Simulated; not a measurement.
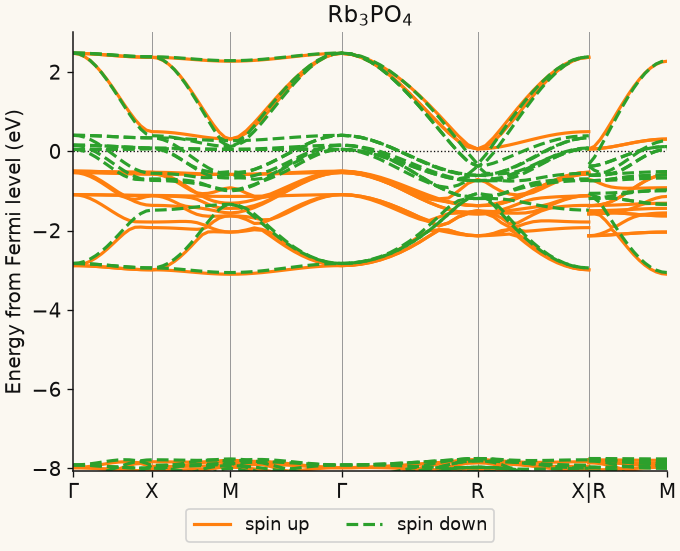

Band structure of Rb3PO4, space group Pm-3m (No. 221), 8 atoms in the cell. Level of theory: DFT PBE, scalar-relativistic, plane waves, PAW, spin-polarised, 8×8×8 k mesh, 420 eV cutoff. Energies are counted from the Fermi level.

A half-metal: spin-down bands cross the Fermi level, while the spin-up bands leave a gap of 0.56 eV along the path around it. The cell's moment is 2.0 μB, a whole number as a half-metal requires. At X the nearest levels lie 0.53 eV below and 0.07 eV above the Fermi level.

The structure is an invented one, so it need not be a known or stable phase.

Run time: the run behind this (8 atoms in its input, 3 SCF iterations) needed 3.6 min (wall time) on one thread of Arm Neoverse N1, with a peak memory of 0.75 GiB. The host was shared with other jobs. The program was a development build.
